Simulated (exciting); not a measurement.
# Energy of TlSn along an even scaling of the cell

System: TlSn (2 atoms in the cell).
Method: Kohn-Sham DFT of a periodic cell, PBEsol, all-electron LAPW+lo, shipped species files, no spin polarisation (exciting sodium).

The 7 runs differ only in the geometry, by an even scaling of the cell at fixed fractional positions. The structure derives from an entry of the Crystallography Open Database.

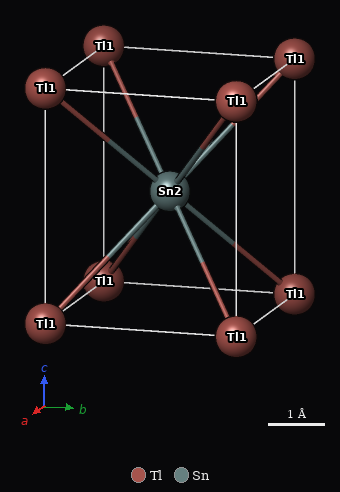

Figure 1. The structure of run 4 (ball-and-stick view of the cell of the calculation, seen slightly off an axis; atoms are numbered from 1 in the order of the input). An atom can appear more than once, as a periodic image.

### Input of run 4
```
<input>
  <title>TlSn</title>
  <structure speciespath="./" tshift="false">
    <crystal scale="1">
      <basevect>6.830849460111 0.000000000000 0.000000000000</basevect>
      <basevect>0.000000000000 6.830849460111 0.000000000000</basevect>
      <basevect>0.000000000000 0.000000000000 8.267551795238</basevect>
    </crystal>
    <species speciesfile="Tl.xml" rmt="2.3">
      <atom coord="0.000000000000 0.000000000000 0.000000000000"/>
    </species>
    <species speciesfile="Sn.xml" rmt="2.3">
      <atom coord="0.500000000000 0.500000000000 0.500000000000"/>
    </species>
  </structure>
  <groundstate do="fromscratch" ngridk="7 7 6" rgkmax="9" gmaxvr="14" lmaxapw="10" lmaxmat="10" lmaxvr="8" xctype="GGA_PBE_SOL" stype="Fermi Dirac" swidth="0.00183747" nempty="10" ValenceRelativity="iora*" epsengy="1e-05" epspot="1e-05" maxscl="60" tforce="true" outputlevel="normal"/>
  <properties>
    <chargedensityplot>
      <plot3d>
        <box grid="19 19 22">
          <origin coord="0 0 0"/>
          <point coord="1 0 0"/>
          <point coord="0 1 0"/>
          <point coord="0 0 1"/>
        </box>
      </plot3d>
    </chargedensityplot>
    <elfplot>
      <plot3d>
        <box grid="19 19 22">
          <origin coord="0 0 0"/>
          <point coord="1 0 0"/>
          <point coord="0 1 0"/>
          <point coord="0 0 1"/>
        </box>
      </plot3d>
    </elfplot>
    <exccplot>
      <plot3d>
        <box grid="19 19 22">
          <origin coord="0 0 0"/>
          <point coord="1 0 0"/>
          <point coord="0 1 0"/>
          <point coord="0 0 1"/>
        </box>
      </plot3d>
    </exccplot>
  </properties>
</input>
```

Command:
```bash
OMP_NUM_THREADS=1 exciting_smp
```

Lattice vectors (Å) and fractional positions of run 4:
```
   3.614730    0.000000    0.000000
   0.000000    3.614730    0.000000
   0.000000    0.000000    4.375000
Tl  0.000000  0.000000  0.000000
Sn  0.500000  0.500000  0.500000
```

Run 2 has the same physical settings and fractional positions; its lattice vectors (Å) are:
```
   3.565876    0.000000    0.000000
   0.000000    3.565876    0.000000
   0.000000    0.000000    4.315871
```

### Results, with one run withheld

| run | volume per atom (Å³) | free energy per atom, from the lowest run given (meV) |
| --- | --- | --- |
| 1 | 26.868 | 0.00 |
| 2 | 27.439 | ? |
| 3 | 28.011 | 0.25 |
| 4 | 28.582 | 5.40 |
| 5 | 29.154 | 12.65 |
| 6 | 29.726 | 22.24 |
| 7 | 30.297 | 33.81 |

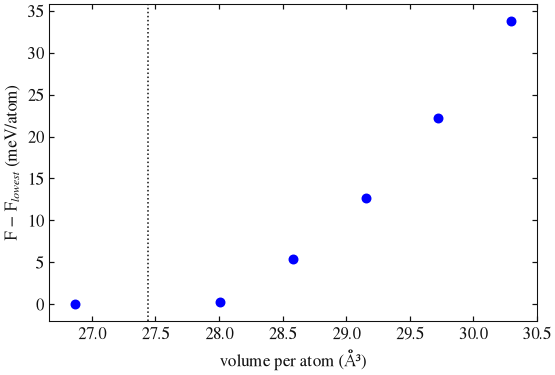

Figure 2. Free energy per atom of the runs given; the dotted line marks run 2.

Fit the runs given and predict run 2.

A cubic polynomial in V^(−2/3) (the Birch–Murnaghan form), fitted to the 6 runs given, misses them by at most 0.16 meV per atom. With x = V^(−2/3) − 0.10659 Å⁻², it reads F = 7.0071 − 4881.7 x + 6.6833e+05 x² + 7.5471e+06 x³ (meV per atom). At run 2 it gives −1.56 meV per atom, and the run itself gives −1.48. The fit has its minimum at 27.395 Å³ per atom, where V d²F/dV² gives 47 GPa. Cell shape and fractional positions are held, so this is the stiffness under even scaling; the relaxed bulk modulus wasn't computed.

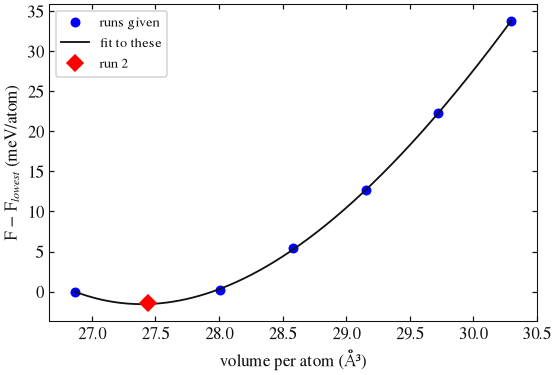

Figure 3. The fit and the withheld run.

### Some lines of the output (run 2)
```
[...]
 Absolute change in total energy   (target) :  0.142348E-03  ( 0.100000E-04)
 Total energy                               :    -26459.42274721
 Fermi energy                               :         0.26419822
 DOS at Fermi energy (states/Ha/cell)       :        44.43065113
 Absolute change in total energy   (target) :  0.402683E-04  ( 0.100000E-04)
 Total energy                               :    -26459.42275248
 Fermi energy                               :         0.26419821
 DOS at Fermi energy (states/Ha/cell)       :        44.43066010
 Absolute change in total energy   (target) :  0.526802E-05  ( 0.100000E-04)
 Total energy                               :    -26459.42275274
 DOS at Fermi energy (states/Ha/cell)       :        44.43065862
 Absolute change in total energy   (target) :  0.260010E-06  ( 0.100000E-04)
 Total energy                               :    -26459.42275190
 DOS at Fermi energy (states/Ha/cell)       :        44.43065830
```

Notes: Spin–orbit coupling is left out, which matters for Tl.

Wall times with 2 atoms in the input: PBEsol equation of state (6 runs), 2.8 to 3.4 min each; PBEsol single point, 4.2 min. They ran on one thread of Arm Neoverse V1. The times give a sense of scale, and aren't a controlled comparison. The hosts were shared with other jobs.
